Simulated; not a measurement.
**InSe (model structure) sheet: optical absorption**

A sheet has no bulk dielectric constant, so the results for InSe (model structure) are given per area. The structure is a model built here, which may or may not match a known phase.

Method: DFT, PBE, plane-wave PAW, default files, scalar-relativistic, independent-particle optical response without local fields.

### Step 1. The structure

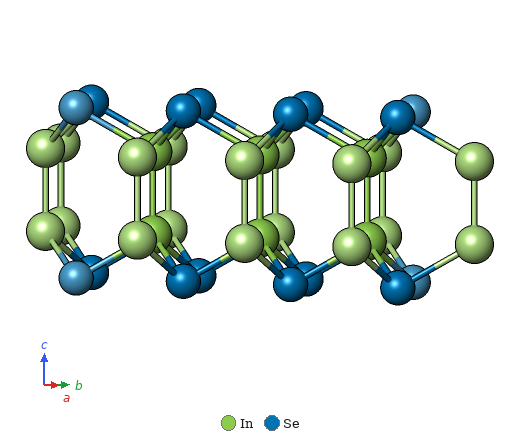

The starting structure, seen from the side, with the c axis up (indium green, selenium blue). 1×2×1 cells are drawn. Some periodic images of atoms are drawn too.

The cell holds 4 atoms: 2 In and 2 Se. Cell: a = 6.963 Å, b = 4.020 Å, c = 34.062 Å, α = 90.0°, β = 90.0°, γ = 30.0°. All Ga replaced by In in a single layer of GaSe. Vacuum lies along c. The height across the vacuum is the one that the program set for its solve, not the one typed.

Coordinates:

```cif
data_structure
_symmetry_space_group_name_H-M 'P 1'
_symmetry_Int_Tables_number 1
_cell_length_a 6.9634
_cell_length_b 4.0203
_cell_length_c 34.0618
_cell_angle_alpha 90.000
_cell_angle_beta 90.000
_cell_angle_gamma 30.000
_cell_volume 476.78
loop_
_atom_site_label
_atom_site_type_symbol
_atom_site_fract_x
_atom_site_fract_y
_atom_site_fract_z
_atom_site_occupancy
In1 In 0.66667 0.00000 0.26832 1
In2 In 0.66667 0.00000 0.34162 1
Se3 Se 0.00000 0.00000 0.22965 1
Se4 Se 0.00000 0.00000 0.38029 1
```

### Step 2. Relaxation

Spectra hang on bond lengths, so the cell is first brought to its minimum.

This step: DFT, PBE, plane-wave PAW, default files, scalar-relativistic, relaxation.

Contents of input.yaml:

```yaml
crystal:
  lattice:
    - [6.96341682, 0.0, 0.0]
    - [3.48170841, 2.01016529, 0.0]
    - [0.0, 0.0, 20.7757]
  atoms:
    - { symbol: In, position: [0.66666667, 0.0, 0.43990464] }
    - { symbol: In, position: [0.66666667, 0.0, 0.56009536] }
    - { symbol: Se, position: [0.0, 0.0, 0.37651637] }
    - { symbol: Se, position: [0.0, 0.0, 0.62348363] }
  periodic: [true, true, false]
kpoints:
  mp_grid: { grid: [13, 13, 1] }
scf:
  occupations: { method: fermi_dirac, width: 0.05 }
hamiltonian:
  xc: pbe
  pseudopotentials: { kind: paw }
output:
  forces: true
  stress: true
relax:
  f_tol: 0.02
  max_steps: 50
  cell: {}
```

Command:

```console
> dft run input.yaml --threads 4 --pin off --max-ram 8192MiB --backend cpu --events-out ev --progress --plain --runs-dir out
```

Numbers of over 12 decimals in the logs are rounded to 6 here.

Log:

```text
Warning: crystal.periodic: the lattice vector that does not repeat stood 0.000° off the slab's normal, 20.776 Å along it as the deck builds it. The run solves the slab on a vector along the normal, 34.062 Å long, with every atom where it was (on the deck's vector they left 15.64 Å outside them, and the widest stretch free of ions among them is 2.50 Å). A fractional position that the run reports is one of the run's ce [...]
crystal.periodic: the lattice vector that does not repeat stood 0.000° off the slab's normal, 20.776 Å along it as the deck builds it. The run solves the slab on a vector along the normal, 34.062 Å long, with every atom where it was (on the deck's vector they left 15.64 Å outside them, and the widest stretch free of ions among them is 2.50 Å). A fractional position that the run reports is one of the run's cell, which [...]
Engine: dft, x86_64-unknown-linux-gnu
Pseudopotentials: kind: paw
Pseudopotential: In, paw, valence charge 13, recommended cutoff 420 eV (normal), In.paw
Pseudopotential: Se, paw, valence charge 16, recommended cutoff 420 eV (normal), Se.paw
Functional definition: PBE
  parameter kappa = 0.804
  parameter beta = 0.066725
  exchange = pbe_x(kappa = kappa, mu = beta*pi^2/3)
  correlation = pbe_c(beta = beta)
Crystal: 4 atoms, lattice volume = 476.785 Å³
Basis set: ecut = 420 eV, 9365 PW (Γ), exchange–correlation on 96×54×480 points (8 copies of the dense FFT grid, shifted against one another)
Bands: 35, of which v1, the nominal top of the filled ones, is band 29 counted from 1 (28 counted from 0)
Symmetry: 12 space group operations
Space group: P-6m2 (ITA 187), of the structure as read, at distance tolerance 7.8e-5 Å
k-points: 21 of 169 (time reversal used)
Non-local potential: In, projectors of the file, l = 0: 2, l = 1: 2, l = 2: 2, l = 3: 2
Non-local potential: Se, projectors of the file, l = 0: 2, l = 1: 2, l = 2: 3, l = 3: 1
PAW form: soft (Blöchl's): semilocal exchange-correlation on the pseudo side does not see the compensation charge
PAW one-centre angular grid: In, 590 points (default); XC on 64 Gauss nodes
PAW one-centre angular grid: Se, 590 points (default); XC on 64 Gauss nodes
Initial density: superposition of atomic densities (neutral atoms: chi_scale 0, normalization atom), corrected by the library's trained network
Initial wavefunctions: pseudopotential atomic-orbital guess
Functional: x = pbe(κ = 0.804, μ = 0.219515), c = pbe(β = 0.066725)
SCF iter   1: F=—  HF=-22135.565511 eV  |F-HF|=—  |Δ(HF+E_count)|=         —  Δρ=1.05e-3  dr2=7.09e-3  ethr=1.77e-3  ⟨swp⟩=12.5  Hψ=4339  notcnv=0
preconditioner: auto → Resta (q_TF=auto, 1.920 Å⁻¹)  ε∞=1.6  [insulator: Δε(μ)=1.831 eV  Ē_g=13.975 eV  σ=0.050 eV  W_gap=1.00  n_scr=62 (ndim 8)  ℏωp=10.5 eV  f_vac=0.746  D(μ)=0.00/eV (n_scr^D=0)  ε∞_Penn≈1.6  vacuum switching on, ρ_ref=1.4e-2 e/Å³]
SCF iter   2: F=—  HF=-22135.564622 eV  |F-HF|=—  |Δ(HF+E_count)|=   8.89e-4  Δρ=3.55e-4  dr2=5.77e-4  ethr=1.22e-5  ⟨swp⟩=3.5  Hψ=1785  notcnv=0  defer=24
SCF iter   3: F=—  HF=-22135.564836 eV  |F-HF|=—  |Δ(HF+E_count)|=   2.14e-4  Δρ=1.50e-4  dr2=2.25e-4  ethr=9.95e-7  ⟨swp⟩=3.6  Hψ=1535  notcnv=0  defer=24
SCF iter   4: F=—  HF=-22135.564874 eV  |F-HF|=—  |Δ(HF+E_count)|=   3.79e-5  Δρ=6.86e-5  dr2=6.79e-5  ethr=3.87e-7  ⟨swp⟩=3.0  Hψ=1129  notcnv=0  defer=24
SCF iter   5: F=—  HF=-22135.564898 eV  |F-HF|=—  |Δ(HF+E_count)|=   2.32e-5  Δρ=2.40e-5  dr2=3.88e-6  ethr=1.17e-7  ⟨swp⟩=2.5  Hψ=880  notcnv=0  defer=24
SCF iter   6: F=—  HF=-22135.564901 eV  |F-HF|=—  |Δ(HF+E_count)|=   3.88e-6  Δρ=6.53e-6  dr2=1.43e-7  ethr=6.69e-9  ⟨swp⟩=3.2  Hψ=1307  notcnv=0  defer=24
SCF iter   7: F=-22135.564902 eV  HF=-22135.564902 eV  |F-HF|=7.68e-10  |Δ(HF+E_count)|=   3.08e-7  Δρ=1.80e-6  dr2=1.71e-8  ethr=1.72e-10  ⟨swp⟩=6.2  Hψ=2977  notcnv=0
SCF 1 converged in 7 iterations: F = -22135.564902 eV  dr2 = 1.71e-8
  greatest PAW one-centre occupation: 1.000 electrons in one spin orbital (limit 2), on the Se atom at site 3 (counted from 0), in its partial waves of l = 2
relax step   1: F+E_penalty+E_count = -22135.56490172 eV  Δ(F+E_penalty+E_count) = +0.000e0 eV  max|allowed force component| = 2.668e0 eV/Å  Δτ_max = 0.0000 Å  P = +0.850 N/m  Ω = 476.785 Å³  fix = [c, alpha, beta]  reactions: c +0.000 N/m  (7 SCF iters, dr2 threshold 1.00e-7 eV, accepted)
Crystal: 4 atoms, lattice volume = 484.321 Å³
Basis set: ecut = 420 eV, 9449 PW (Γ), exchange–correlation on 96×54×480 points (8 copies of the dense FFT grid, shifted against one another)
Initial density: handed on by an earlier stage of this run
Initial wavefunctions: those handed on with the density
iter 1 solved again at ethr=1.30e-4 eV; its pass at ethr=3.10e-3 eV (dr2=7.57e-2 eV) is discarded
SCF iter   1: F=—  HF=-22135.930041 eV  |F-HF|=—  |Δ(HF+E_count)|=         —  Δρ=5.71e-3  dr2=7.60e-2  ethr=1.30e-4  ⟨swp⟩=2.6  Hψ=5147  notcnv=0
preconditioner: auto → Resta (q_TF=auto, 1.915 Å⁻¹)  ε∞=1.6  [insulator: Δε(μ)=1.414 eV  Ē_g=13.870 eV  σ=0.050 eV  W_gap=1.00  n_scr=62 (ndim 8)  ℏωp=10.4 eV  f_vac=0.736  D(μ)=0.00/eV (n_scr^D=0)  ε∞_Penn≈1.6  vacuum switching on, ρ_ref=1.4e-2 e/Å³]
SCF iter   2: F=—  HF=-22135.916141 eV  |F-HF|=—  |Δ(HF+E_count)|=   1.39e-2  Δρ=2.29e-3  dr2=1.68e-2  ethr=1.30e-4  ⟨swp⟩=2.4  Hψ=1295  notcnv=0
SCF iter   3: F=—  HF=-22135.916895 eV  |F-HF|=—  |Δ(HF+E_count)|=   7.54e-4  Δρ=1.11e-3  dr2=1.01e-2  ethr=2.90e-5  ⟨swp⟩=3.0  Hψ=1295  notcnv=0
SCF iter   4: F=—  HF=-22135.916036 eV  |F-HF|=—  |Δ(HF+E_count)|=   8.58e-4  Δρ=2.70e-4  dr2=5.50e-4  ethr=1.74e-5  ⟨swp⟩=2.2  Hψ=1024  notcnv=0
SCF iter   5: F=—  HF=-22135.916112 eV  |F-HF|=—  |Δ(HF+E_count)|=   7.53e-5  Δρ=9.52e-5  dr2=2.96e-5  ethr=9.48e-7  ⟨swp⟩=2.6  Hψ=1214  notcnv=0
SCF iter   6: F=—  HF=-22135.916147 eV  |F-HF|=—  |Δ(HF+E_count)|=   3.54e-5  Δρ=2.95e-5  dr2=4.34e-6  ethr=5.10e-8  ⟨swp⟩=3.0  Hψ=1467  notcnv=0
SCF iter   7: F=-22135.916146 eV  HF=-22135.916146 eV  |F-HF|=3.99e-8  |Δ(HF+E_count)|=   6.23e-7  Δρ=6.66e-6  dr2=2.00e-7  ethr=6.90e-10  ⟨swp⟩=5.0  Hψ=3772  notcnv=0
SCF 2 converged in 7 iterations: F = -22135.916146 eV  dr2 = 2.00e-7
relax step   2: F+E_penalty+E_count = -22135.91614627 eV  Δ(F+E_penalty+E_count) = -3.512e-1 eV  max|allowed force component| = 5.311e-1 eV/Å  Δτ_max = 0.1963 Å  P = +1.227 N/m  Ω = 484.321 Å³  energy of the carried Pulay correction = -3.458e-4 eV  fix = [c, alpha, beta]  reactions: c +0.000 N/m  (7 SCF iters, dr2 threshold 4.00e-7 eV, accepted)
Crystal: 4 atoms, lattice volume = 487.113 Å³
Basis set: ecut = 420 eV, 9473 PW (Γ), exchange–correlation on 96×54×480 points (8 copies of the dense FFT grid, shifted against one another)
iter 1 solved again at ethr=1.24e-5 eV; its pass at ethr=3.10e-3 eV (dr2=7.20e-3 eV) is discarded
SCF iter   1: F=—  HF=-22135.936227 eV  |F-HF|=—  |Δ(HF+E_count)|=         —  Δρ=7.26e-4  dr2=6.48e-3  ethr=1.24e-5  ⟨swp⟩=3.0  Hψ=4246  notcnv=0
preconditioner: auto → Resta (q_TF=auto, 1.914 Å⁻¹)  ε∞=1.6  [insulator: Δε(μ)=1.489 eV  Ē_g=13.710 eV  σ=0.050 eV  W_gap=1.00  n_scr=62 (ndim 8)  ℏωp=10.4 eV  f_vac=0.736  D(μ)=0.00/eV (n_scr^D=0)  ε∞_Penn≈1.6  vacuum switching on, ρ_ref=1.4e-2 e/Å³]
SCF iter   2: F=—  HF=-22135.935111 eV  |F-HF|=—  |Δ(HF+E_count)|=   1.12e-3  Δρ=4.81e-4  dr2=2.68e-3  ethr=1.12e-5  ⟨swp⟩=3.1  Hψ=1284  notcnv=0
SCF iter   3: F=—  HF=-22135.934670 eV  |F-HF|=—  |Δ(HF+E_count)|=   4.41e-4  Δρ=2.14e-4  dr2=4.33e-4  ethr=4.62e-6  ⟨swp⟩=2.9  Hψ=1128  notcnv=0
SCF iter   4: F=—  HF=-22135.934604 eV  |F-HF|=—  |Δ(HF+E_count)|=   6.67e-5  Δρ=7.88e-5  dr2=5.31e-5  ethr=7.47e-7  ⟨swp⟩=2.4  Hψ=1065  notcnv=0
SCF iter   5: F=—  HF=-22135.934616 eV  |F-HF|=—  |Δ(HF+E_count)|=   1.27e-5  Δρ=2.04e-5  dr2=1.64e-6  ethr=9.15e-8  ⟨swp⟩=3.2  Hψ=1356  notcnv=0
SCF iter   6: F=-22135.934617 eV  HF=-22135.934617 eV  |F-HF|=1.93e-8  |Δ(HF+E_count)|=   9.09e-7  Δρ=4.08e-6  dr2=1.37e-7  ethr=6.90e-10  ⟨swp⟩=6.2  Hψ=3193  notcnv=0
SCF 3 converged in 6 iterations: F = -22135.934617 eV  dr2 = 1.37e-7
relax step   3: F+E_penalty+E_count = -22135.93461734 eV  Δ(F+E_penalty+E_count) = -1.847e-2 eV  max|allowed force component| = 9.548e-2 eV/Å  Δτ_max = 0.0338 Å  P = +0.109 N/m  Ω = 487.113 Å³  energy of the carried Pulay correction = -4.717e-4 eV  fix = [c, alpha, beta]  reactions: c +0.000 N/m  (6 SCF iters, dr2 threshold 4.00e-7 eV, accepted)
[...]
relax step   4: F+E_penalty+E_count = -22135.93926941 eV  Δ(F+E_penalty+E_count) = -4.652e-3 eV  max|allowed force component| = 3.193e-2 eV/Å  Δτ_max = 0.0297 Å  P = +0.043 N/m  Ω = 490.633 Å³  energy of the carried Pulay correction = -6.286e-4 eV  fix = [c, alpha, beta]  reactions: c +0.000 N/m  (6 SCF iters, dr2 threshold 4.00e-7 eV, accepted)
[...]
relax step   5: F+E_penalty+E_count = -22135.93968073 eV  Δ(F+E_penalty+E_count) = -4.113e-4 eV  max|allowed force component| = 6.168e-4 eV/Å  Δτ_max = 0.0119 Å  P = -0.007 N/m  Ω = 492.070 Å³  energy of the carried Pulay correction = -6.921e-4 eV  fix = [c, alpha, beta]  reactions: c -0.000 N/m  (6 SCF iters, dr2 threshold 6.37e-8 eV, accepted)
Basis set: ecut = 420 eV, 9593 PW (Γ), exchange–correlation on 96×60×480 points (8 copies of the dense FFT grid, shifted against one another)
Initial wavefunctions: pseudopotential atomic-orbital guess (no wavefunctions were taken with the density)
iter 1 solved again at ethr=3.39e-7 eV; its pass at ethr=3.10e-3 eV (dr2=1.96e-4 eV) is discarded
SCF iter   1: F=—  HF=-22135.928029 eV  |F-HF|=—  |Δ(HF+E_count)|=         —  Δρ=2.16e-4  dr2=8.09e-6  ethr=3.39e-7  ⟨swp⟩=5.0  Hψ=6767  notcnv=0
preconditioner: auto → Resta (q_TF=auto, 1.910 Å⁻¹)  ε∞=1.6  [insulator: Δε(μ)=1.398 eV  Ē_g=13.728 eV  σ=0.050 eV  W_gap=1.00  n_scr=62 (ndim 8)  ℏωp=10.3 eV  f_vac=0.738  D(μ)=0.00/eV (n_scr^D=0)  ε∞_Penn≈1.6  vacuum switching on, ρ_ref=1.4e-2 e/Å³]
SCF iter   2: F=—  HF=-22135.935960 eV  |F-HF|=—  |Δ(HF+E_count)|=   7.93e-3  Δρ=1.08e-4  dr2=4.08e-6  ethr=1.39e-8  ⟨swp⟩=4.3  Hψ=1718  notcnv=0
SCF iter   3: F=—  HF=-22135.938935 eV  |F-HF|=—  |Δ(HF+E_count)|=   2.97e-3  Δρ=5.24e-5  dr2=1.74e-6  ethr=7.04e-9  ⟨swp⟩=3.2  Hψ=1152  notcnv=0
SCF iter   4: F=—  HF=-22135.940044 eV  |F-HF|=—  |Δ(HF+E_count)|=   1.11e-3  Δρ=1.91e-5  dr2=1.25e-7  ethr=3.00e-9  ⟨swp⟩=3.1  Hψ=1092  notcnv=0
SCF iter   5: F=—  HF=-22135.940327 eV  |F-HF|=—  |Δ(HF+E_count)|=   2.83e-4  Δρ=2.33e-6  dr2=6.77e-9  ethr=2.15e-10  ⟨swp⟩=3.5  Hψ=1336  notcnv=0
SCF iter   6: F=—  HF=-22135.940338 eV  |F-HF|=—  |Δ(HF+E_count)|=   1.09e-5  Δρ=3.89e-7  dr2=5.78e-10  ethr=1.17e-11  ⟨swp⟩=3.6  Hψ=1495  notcnv=0
SCF iter   7: F=—  HF=-22135.940339 eV  |F-HF|=—  |Δ(HF+E_count)|=   4.45e-7  Δρ=5.59e-8  dr2=2.22e-11  ethr=1.00e-12  ⟨swp⟩=3.3  Hψ=1498  notcnv=0
SCF iter   8: F=-22135.940339 eV  HF=-22135.940339 eV  |F-HF|=3.66e-9  |Δ(HF+E_count)|=  2.51e-10  Δρ=2.21e-8  dr2=2.96e-12  ethr=1.00e-12  ⟨swp⟩=8.2  Hψ=3982  notcnv=0
SCF 6 converged in 8 iterations: F = -22135.940339 eV  dr2 = 2.96e-12
relax step   6: F+E_penalty+E_count = -22135.94033853 eV  Δ(F+E_penalty+E_count) = -6.578e-4 eV  max|allowed force component| = 7.158e-4 eV/Å  Δτ_max = 0.0000 Å  P = -0.010 N/m  Ω = 492.070 Å³  fix = [c, alpha, beta]  reactions: c -0.000 N/m  stress off target by 1.00e-2 N/m on what of the cell is left free  SCF on the basis re-selected at this cell (its energy is not comparable with the rows above)  (8 SCF iters)
basis re-selected at this cell: Δ(F+E_penalty+E_count) = -6.578e-4 eV, ΔP = -0.003 N/m vs the last step (what re-selecting the basis moved, of the pressure what is left beyond the Pulay correction that the steps carried, after the strain that the cell walked since its last selection, with what the two solves' SCF thresholds leave and, on support functions, any second-order correction that the steps lacked; it is no measure of the basis error at this ecutwfc). The dense FFT grid was sized anew with the basis: this SCF ran on 48×30×240 points, the steps before it on 48×27×240, so part of this shift can come from that change (see relax.cell in the input reference). [rest of the remark cut]
SCF converged after 8 iterations
Free energy (F): -22135.940339 eV
Harris-Foulkes:  -22135.940339 eV  (|F-HF|=3.66e-9)
Internal energy: -22135.940338 eV  (E = F + TS)
E sigma→0 (E₀):  -22135.940338 eV
Entropy (-TS):   -0.000000 eV (-0.000 meV/atom)
Fermi energy:    -5.154175 eV
--- Per-component energies (eV) ---
  E_band       = -1634.556000
  E_kinetic    = 720.563951
  E_local      = -132756.149349  (includes V_loc(G=0)·N_el)
  E_nonlocal   = -457.011331
  E_hartree    = 65710.243255
  E_xc         = -637.617926
  E_vxc        = -392.963341  (∫ρ·V_xc dr)
  E_paw        = -12132.837464  (= ΣΔE_a)
  E_vpaw       = -169.481191  (= ΣTr[D̂ρ^β])
  E_aug_tail   = -0.001158  (compensation charges beyond the density's cutoff)
  E_ewald      = 57416.869683
  E_smearing   = -0.000000  (= −TS)
  E_closure    = -0.000000  (closes the sum)
  Σ components = -22135.940339   (vs F -22135.940339, Δ=0.00e0)
--- Forces (eV/Å), atoms counted from 1 ---
  atom   1  In     0.00000000    -0.00000000    -0.00071581
  atom   2  In     0.00000000    -0.00000000     0.00071581
  atom   3  Se     0.00000000     0.00000000     0.00055888
  atom   4  Se     0.00000000     0.00000000    -0.00055888
  max |Σ_I F_I| component: 4.48e-18 eV/Å
--- 2D stress c σ (N/m, compression-positive) ---
       -0.010048      -0.000000      -0.000000
       -0.000000      -0.010048      -0.000000
       -0.000000      -0.000000      -0.000000
  P = ½ c Tr σ = -0.0100 N/m
--- Relaxed structure (5 steps of the walk, 5 accepted, 1 SCFs on fresh bases) ---
  F+E_penalty+E_count = -22135.94033853 eV   max|allowed force component| = 7.158e-4 eV/Å   (the final SCF, on the basis selected at the relaxed cell)
  cell:  # Å, volume = 492.0696 Å³
    - [7.074155, -3.009862222995942e-16, 0]
    - [3.537077, 2.042133, 0]
    - [0, 0, 34.061835407164]
  atoms:
    - { symbol: In, position: [0.666667, 0, 0.263505] }
    - { symbol: In, position: [0.666667, 0, 0.346435757797] }
    - { symbol: Se, position: [3.236478549384977e-19, 0, 0.226077] }
    - { symbol: Se, position: [-3.236478549385008e-19, 0, 0.383864] }
```

Wall time 44 s (4 threads of Intel Xeon Platinum 8259CL at 2.50GHz (Skylake/Cascade Lake), shared host); peak memory 1.1 GiB; 2.7 min of CPU time.

With the open boundary the program solves in a cell lengthened to 34.1 Å along the normal; volumes below are of that cell.

Relaxation path:

```csv
step,energy less that of the first step (eV),largest force component (eV/Å),volume (Å³)
1,0.0000,2.6683,476.78
2,-0.3512,0.5311,484.32
3,-0.3697,0.0955,487.11
4,-0.3744,0.0319,490.63
5,-0.3748,0.0006,492.07
6*,-0.3754,0.0007,492.07
```

Relaxation steps marked * repeat the geometry before them on a plane-wave basis chosen anew for their cell, so energy and pressure can jump there.

The run keeps the 12 symmetry operations that it works with, so distortions that break them were not tested.

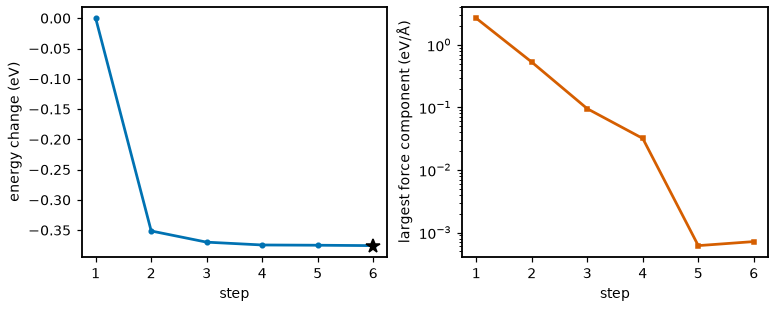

Energy and largest force along the relaxation. Stars mark steps on a basis chosen anew.

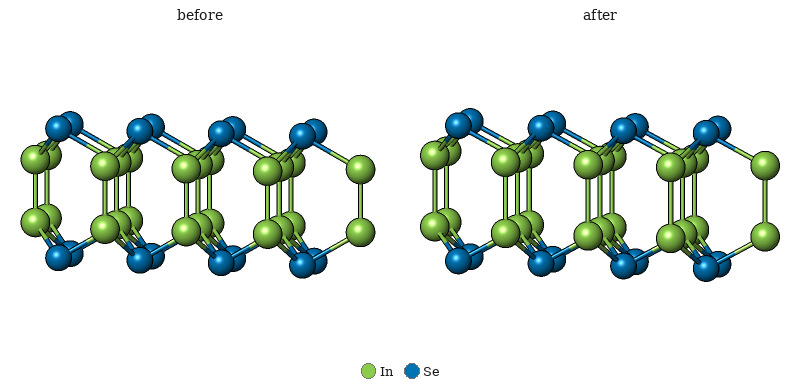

The structure before and after the relaxation, drawn at the same scale.

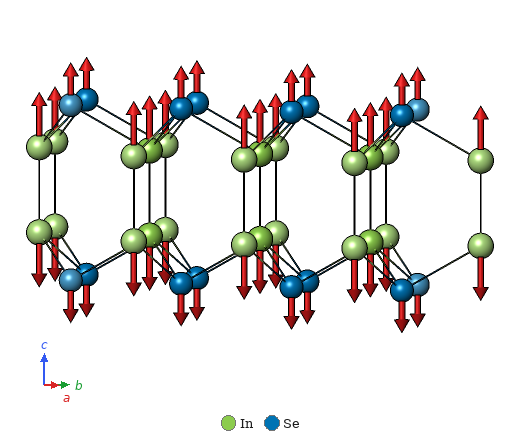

Displacements in the relaxation, exaggerated, measured against the changing cell; the longest in the cell stands for 0.16 Å. 1×2×1 cells are drawn. Some periodic images of atoms are drawn too.

```csv
cell as run,before,after,change
a (Å),6.963,7.074,+1.6 %
b (Å),4.020,4.084,+1.6 %
```

The atoms that moved most (Å, along periodic axes as changes of fractional coordinates times the final cell, across vacuum about the mean position):

| atom | dx | dy | dz | length |
| --- | --- | --- | --- | --- |
| In2 | 0.000 | 0.000 | 0.164 | 0.164 |
| In1 | 0.000 | 0.000 | -0.164 | 0.164 |
| Se3 | 0.000 | 0.000 | -0.122 | 0.122 |
| Se4 | 0.000 | 0.000 | 0.122 | 0.122 |

The relaxation ends with a largest force component of 7.2e-4 eV/Å.

(Part 1 of 2 ends here.)

[Logs are printed without paths, hosts, clocks, repeated set-up lines and the standing remarks that a program may print on its own settings, such as how far it seeks lower states.]

[Hosts, paths, dates, database ids (printed as entryN), source tags and the programs' standing remarks are cut or masked in the printed files.]
